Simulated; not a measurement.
# K3YF6 (P2_1/c): V_K (site 2), q = +1, part 2 of 2

How does the lattice of K3YF6 (P2_1/c) respond to V_K (site 2) at charge +1, and which states lie at the filling edge? The model is a cell of 60 host atoms with 1 K taken out.

Plane-wave PAW DFT, PBEsol; relaxation and single points of a defect supercell at fixed charge in a uniform background.

So far: Set-up; Relaxing the atoms, PBEsol.

## 2. Relaxing the atoms, PBEsol (continued)

Level of this step: plane-wave PAW DFT, PBEsol; relaxation of all atoms of a defect supercell at fixed charge in a uniform background.

The steps of the relaxation:

```
step  energy less that of the first step (eV)  largest force component (eV/Å)
   1                                   0.0000                          0.8394
   2                                  -0.5415                          0.3492
   3                                  -0.6901                          0.1606
   4                                  -0.7198                          0.0617
   5                                  -0.7239                          0.0240
   6                                  -0.7249                          0.0143
   7                                  -0.7253                          0.0159
   8                                  -0.7256                          0.0306
   9                                  -0.7259                          0.0204
  10                                  -0.7260                          0.0099
```

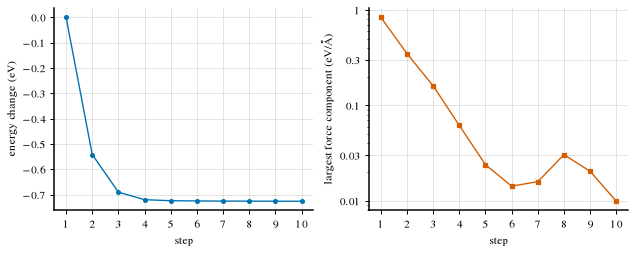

Energy and largest force along the relaxation.

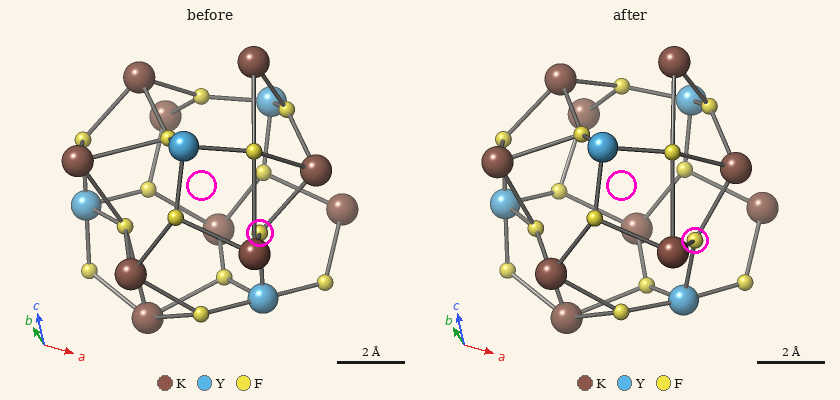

Before and after: the atoms that start within 5 Å of the centre. F34, which moves most, is ringed if it is among them. A ring with no atom in it marks the empty centre.

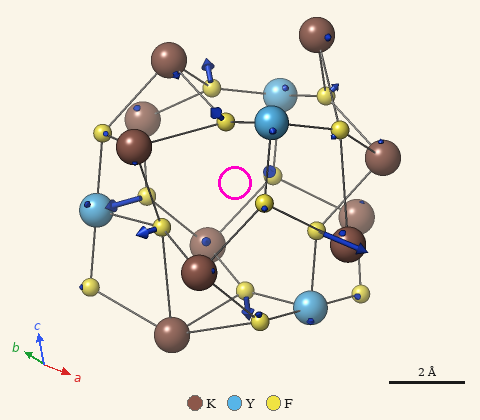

Displacements in the relaxation from the typed sites near the centre, exaggerated, the mean shift taken out; the longest in the cell stands for 0.55 Å. A ring marks the centre wherever it is empty.

The atoms that moved most (Å, from the sites as typed, ahead of the random displacement, the mean shift of all atoms taken out):

```
atom      dx      dy      dz  length
 F34   0.552  -0.034   0.017   0.554
 F40  -0.324   0.269  -0.309   0.523
 F58  -0.156   0.209   0.204   0.331
 F55   0.136   0.100  -0.270   0.319
 F38   0.125   0.114   0.258   0.308
 F49   0.145   0.103  -0.242   0.300
 F54  -0.182  -0.158  -0.141   0.279
 F37  -0.172  -0.183   0.077   0.263
```

The largest force component ends at 0.0099 eV/Å, within the tolerance of 0.02 eV/Å. The energy fell by 0.73 eV, counted from the randomly displaced start.

The atoms nearest to the centre after the run:

```
atom  distance (Å)
 F31         2.871
 F37         2.883
 F54         2.915
 F34         3.160
 F58         3.343
 F40         3.350
 F49         3.405
 K13         3.541
 F43         3.585
```

## 3. Levels and charges at this geometry

The relaxed structure is kept and the sampling changed to a 2×2×2 shifted mesh. This run also reports how far each state near the gap is spread, and the spin density at the nuclei.

The sampling is now a 2×2×2 shifted mesh.

The input, qp1_M2.point/input.yaml:

```yaml
crystal:
  checkpoint: "../qp1_M2.relax.run"
  host: checkpoint
total_charge: 1
basis:
  ecutwfc: 420
  xc_grid: 2
hamiltonian:
  xc: pbesol
kpoints:
  mp_grid: { grid: [2, 2, 2], shift: [0.5, 0.5, 0.5] }
magnetization:
  spin_polarized: true
  initial_magnetization: 2
  spin_locking: { lock_magnetization: hard }
scf:
  occupations: { method: fermi_dirac, width: 0.01 }
  max_iter: 80
output:
  forces: true
  eigenvalues: true
  charged_corrections:
    epsilon: [2.04, 2.03, 2.02]
    static_epsilon: [[8.87, 0.0, -5.17], [0.0, 8.32, 0.0], [-5.17, 0.0, 21.25]]
    defect_position: [0.425375, 0.127711, 0.742106]
  eigenstates: { localisation: true }
  populations: true
  efg: {}
checkpoint:
  read: "../qp1_M2.relax.run"
  write: "../qp1_M2.point.run"
  compress: false
  write_wavefunctions: false
  write_every: 100000
```

The run is started by

```
dft run input.yaml --threads 4 --pin off --max-ram 7536MiB --backend cpu --events-out ev --progress --plain --runs-dir out
```

Numbers of over 12 decimals in the logs are rounded to 6 here.

What it wrote:

```text
[...]
crystal.checkpoint: the structure is that of <dir>, a `relax` run, at its step 10: its result, under pbesol at a charge of 1 e; 59 atoms read, 0 with a starting moment; crystal.structure_sha256 for this input is
Y: output.efg is read without spin–orbit coupling, which moves field gradients at and beside such atoms by some per cent and up to a factor of two; PAW files take it under magnetization.noncollinear and magnetization.spin_orbit
[...]
Crystal: 59 atoms, lattice volume = 1104.709 Å³
Basis set: ecut = 420 eV, 21597 PW (Γ), exchange–correlation on 192×128×150 points (8 copies of the dense FFT grid, shifted against one another)
Bands: 295, of which v1, the nominal top of the filled ones, is band 235 counted from 1 (234 counted from 0)
Symmetry: 1 space group operations
[...]
k-points: 4 of 8 (time reversal used)
[...]
Stability of the state it starts from, as read at its close in the collinear treatment: not read negative (Ritz values of 1 − χ₀K, real part plus size of imaginary part, from 0.87 to 1.3, by its mixing steps under no symmetry); [...]
Starting moments: Σ|m| = 2 μB on 59 of 59 sites; this step starts from the density that it was given
[...]
iter 1 solved again at ethr=3.21e-5 eV; its pass at ethr=3.10e-3 eV (dr2=1.51e-1 eV) is discarded
[...]
SCF iter  48: F=-77452.307244 eV  HF=-77452.307244 eV  |F-HF|=6.98e-10  |Δ(HF+E_count)|=  4.37e-11  Δρ=4.29e-7 (↑1.72e-7 ↓4.29e-7)  dr2=1.15e-9  dr2_m=5.41e-10  M=2.000 μB ∫|m|=2.149 μB  ethr=1.00e-12  ⟨swp⟩=1.5  Hψ=2730  notcnv=0
SCF 1 converged in 48 iterations: F = -77452.307244 eV  dr2 = 1.15e-9
[...]
SCF converged after 48 iterations
[...]
Magnetization: 2.0000 μB (236.0000 up, 234.0000 down)
Absolute magnetization: 2.1496 μB (∫|ρ↑−ρ↓|, with the PAW one-centre terms)
[...]
Per-site moments (μB) at R_I (Å): [(1.8408560167170313e-5, 1.082948), (0.000259325, 1.052004), (-3.110699273217944e-5, 1.081540), [... 56 left out ...]
Free energy (F): -77452.307244 eV
[...]
Internal energy: -77452.276183 eV  (E = F + TS)
E sigma→0 (E₀):  -77452.291713 eV
Entropy (-TS):   -0.031060 eV (-0.526 meV/atom)
Fermi energy:    0.536283 (↑ 4.034070, ↓ 0.536283) eV
[...]
--- Forces (eV/Å), atoms counted from 1 ---
  atom   1  K      0.00819583    -0.00353577     0.00090558
  atom   2  K      0.00526801     0.00337320     0.00089982
  [... 10 atoms left out ...]
  atom  13  K     -0.00244994     0.00036930     0.00094027
  [... 2 atoms left out ...]
  atom  16  K      0.01278022     0.00235955     0.00491128
  [... 14 atoms left out ...]
  atom  31  F      0.00700566     0.00182779    -0.00349510
  [... 2 atoms left out ...]
  atom  34  F     -0.00691624     0.01391843    -0.00326125
  [... 2 atoms left out ...]
  atom  37  F      0.00324350    -0.01234877     0.00595752
  [... 2 atoms left out ...]
  atom  40  F     -0.00045554    -0.00407518    -0.00181192
  [... 2 atoms left out ...]
  atom  43  F      0.00151925     0.00323328     0.00230435
  [... 5 atoms left out ...]
  atom  49  F      0.00105005     0.00650092    -0.00218361
  [... 4 atoms left out ...]
  atom  54  F     -0.01103990     0.00989722     0.00313458
  [... 3 atoms left out ...]
  atom  58  F      0.00052133     0.00472665    -0.00037686
  [... 1 atom left out ...]
  max |Σ_I F_I| component: 1.92e-5 eV/Å
--- PAW observables at the nuclei: V_zz in 10²¹ V/m², potentials from the cell's mean, atoms counted from 1 ---
  [... 24 lines on atoms farther from the defect left out ...]
  atom  13  K  V_zz =    -0.926817   η = 0.7638   by run symmetry: allowed
            electrostatic potential = -2064.268371 V   contact ρ = 34664.998036 e/Å³   contact ρ_s (e/Å³): all electrons -0.009498, valence -0.008314
  [... 4 lines on atoms farther from the defect left out ...]
  atom  16  K  V_zz =    -1.193634   η = 0.5086   by run symmetry: allowed
[...]
atom  31  F  V_zz =    +2.238321   η = 0.2889   by run symmetry: allowed
[...]
atom  34  F  V_zz =    +3.499821   η = 0.2718   by run symmetry: allowed
[...]
atom  37  F  V_zz =    +4.667970   η = 0.1328   by run symmetry: allowed
[...]
atom  40  F  V_zz =    +0.842906   η = 0.7616   by run symmetry: allowed
[...]
atom  43  F  V_zz =    +1.288989   η = 0.6590   by run symmetry: allowed
[...]
atom  49  F  V_zz =    +1.094011   η = 0.6433   by run symmetry: allowed
[...]
atom  54  F  V_zz =    +3.832354   η = 0.1544   by run symmetry: allowed
[...]
atom  58  F  V_zz =    +0.588736   η = 0.8606   by run symmetry: allowed
[...]
--- Charged-cell corrections in eV (Makov–Payne, q = +1.000 e, ε = [2.040, 2.030, 2.020] of the electrons, [[8.870, 0.000, -5.170], [0.000, 8.320, 0.000], [-5.170, 0.000, 21.250]] with the ions) ---
[...]
F Makov-Payne    = n/a  (the rows are of the electrons' constant alone; dft place-levels tells what screens the charge)
[...]
--- Band table (eV; the first three rows and the last of 8) ---
[...]
[... further k-points left out ...]
--- Löwdin populations: 59 sites ---
  site symbol       q [e]    m [muB]
     0      K      8.1361    -0.0007
     1      K      8.1310    -0.0003
  [... 10 atoms left out ...]
    12      K      8.1367    -0.0001
  [... 2 atoms left out ...]
    15      K      8.1377     0.0001
  [... 14 atoms left out ...]
    30      F      7.5375     0.0745
  [... 2 atoms left out ...]
    33      F      7.5229     0.1093
  [... 2 atoms left out ...]
    36      F      7.5036     0.1379
  [... 2 atoms left out ...]
    39      F      7.5593     0.0541
  [... 2 atoms left out ...]
    42      F      7.5569     0.0568
  [... 5 atoms left out ...]
    48      F      7.5631     0.0419
  [... 4 atoms left out ...]
    53      F      7.5145     0.1134
  [... 3 atoms left out ...]
    57      F      7.5758     0.0238
  [... 1 atom left out ...]
  spilling = 0.003394 (of n_electrons = 470.000000)
```

It took 3.3 min on 4 threads of Intel Xeon 6975P-C (Granite Rapids), shared host; peak memory 6.1 GiB; 12 min of CPU time.

Under PBEsol at a 2×2×2 shifted mesh the largest force component on this structure is 0.03 eV/Å.

From eigenstates.tsv, first k-point; energies on the run's zero. The participation number counts the atoms that a state is spread over, of 59; bands count from 0.

```
spin  band  energy (eV)  occupation  participation  largest share on  share
down   229        0.495        0.98           20.6               F27   0.10
down   230        0.503        0.96           23.5               F27   0.09
down   231        0.510        0.93           26.0               F39   0.07
down   232        0.518        0.86           28.5               F47   0.06
down   233        0.527        0.72           21.3               F39   0.08
down   234        0.538        0.46           17.5               F37   0.14
down   235        0.546        0.28           22.7               F38   0.08
down   236        7.904        0.00           50.5               F31   0.03
down   237        8.086        0.00           53.5               F31   0.03
down   238        8.957        0.00           32.3               Y19   0.08
down   239        9.090        0.00           34.7               Y22   0.08
  up   230        0.399        1.00           19.2               F51   0.11
  up   231        0.402        1.00           24.1               F51   0.08
  up   232        0.406        1.00           23.2               F50   0.08
  up   233        0.416        1.00           18.0               F58   0.11
  up   234        0.427        1.00           13.9               F56   0.16
  up   235        0.438        1.00           11.0               F51   0.20
  up   236        7.891        0.00           50.0               F31   0.04
  up   237        8.074        0.00           53.3               F31   0.03
  up   238        8.938        0.00           32.1               Y19   0.08
  up   239        9.076        0.00           35.6               Y22   0.08
  up   240        9.136        0.00           21.9               Y19   0.15
```

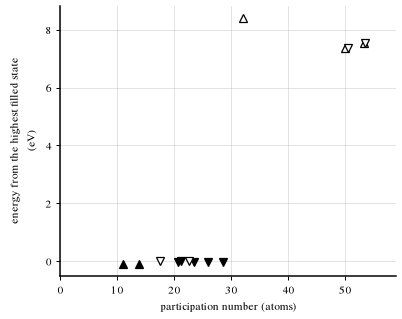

States next to the filling edge at the first k-point: energy against spread. Filled marks are occupied, open marks empty; triangles up and down are the spins.

Löwdin populations of the atoms near the centre, and their excess over far atoms of the same element, which can also hold differences between inequivalent host sites (the log counts sites from 0):

```
atom  distance from the centre (Å)  electrons  excess
 F31                          2.87      7.538  -0.025
 F37                          2.88      7.504  -0.059
 F54                          2.92      7.515  -0.048
 F34                          3.16      7.523  -0.039
 F58                          3.34      7.576   0.014
 F40                          3.35      7.559  -0.003
 F49                          3.41      7.563   0.001
 K13                          3.54      8.137  -0.003
```

The largest moments in the atoms' spheres: F37 0.13, F54 0.10, F47 0.10, F34 0.10, F38 0.10, F55 0.09 μB.

Contact couplings A = (2/3) μ0 ge μB gN μN ρs / (2S h), for each element's most abundant magnetic isotope:

```
atom  isotope  distance from the centre (Å)  contact spin density (e/Å³)  A (MHz)
 F37      19F                          2.88                       0.0182      5.7
 F47      19F                          5.50                       0.0167      5.2
 F34      19F                          3.16                       0.0162      5.1
 F54      19F                          2.92                       0.0158      4.9
 F38      19F                          5.20                       0.0151      4.7
 F55      19F                          5.62                       0.0140      4.4
 F26      19F                          5.53                       0.0116      3.6
 F25      19F                          5.44                       0.0106      3.3
 F28      19F                          5.17                       0.0104      3.3
 F31      19F                          2.87                      0.00964      3.0
```

From the caveats of place-levels on the PBEsol run of this state at a 2×2×2 shifted mesh, each cut to its opening words:

- charge +1 (2 μB): it parts from the run at its places by a charge that spreads by about 3.6 Å along one vector (1.4 Å or more is wide), by its potential at epsilon [2.04, 2.03, [...]
- charge +1 (2 μB): a band-filling correction moves a carrier to the host's band edge, which changes its energy by -0.070 eV
- charge +1 (2 μB): its displacements don't fall off away from the defect: farther atoms stand 0.076 Å off the host's places

## 4. What came out

| Item | Value |
| --- | --- |
| charge | +1 |
| total moment | 2.00 μB, locked in the input |
| energy gained in the first finished relaxation of this state as set up | 0.73 eV, from the randomly displaced start |
| largest displacement from the ideal sites | 0.55 Å |
| atoms nearest to the centre | F 2.87, F 2.88, F 2.92, F 3.16, F 3.34, F 3.35, F 3.41 Å |
| states at the filling edge | filled in part |
| largest moment in an atom's sphere | 0.13 μB on F37 |

What this shows: At charge +1 the cell relaxes by 0.73 eV from its start (a figure that depends in part on that start) in its first finished relaxation; after the last one (PBEsol) atoms stand up to 0.55 Å from the ideal sites. place-levels (PBEsol) holds charge +1 at 2 μB (lowest) and 0 μB (0.05 eV over the lowest), and puts (+1/0) at 0.00 eV (with band filling) above the valence top, with a gap of 6.62 eV. The energy fell by 0.726 eV from the randomly displaced start; against the sites as typed, F34 ends farthest off, by 0.55 Å, once the mean shift is taken out. Against a neutral run at the same places, place-levels reads the difference in charge as wide (3.62 Å where it is widest against the cell, wide from 1.44 Å); the carrier so read can be that of either run. Under PBEsol at a 2×2×2 shifted mesh, some levels at the filling edge are filled in part, under a smearing of 0.01 eV. Under PBEsol at a 2×2×2 shifted mesh, the place-levels run that reads this state adds a band-filling term of -0.07 eV, which it does where it finds carriers beyond a band edge of the host. Under PBEsol the spin or a carrier reads as spread out; as far as it is, those hyperfine couplings shrink as the cell grows and aren't those of a centre alone. Keep in mind: PBEsol makes the gap too small and tends to spread out bound carriers.

[Logs are printed without paths, hosts, clocks, repeated set-up lines and the standing remarks that a program may print on its own settings, such as how far it seeks lower states.]

[Hosts, paths, dates, database ids (printed as entryN), source tags and the programs' standing remarks are cut or masked in the printed files.]

[A defect's name tells the site on which it was built; relaxed atoms can leave that site.]

[For some hosts the program warned that the k-mesh of the response run may be too coarse for force constants and the static dielectric constant; such warnings are not shown here.]
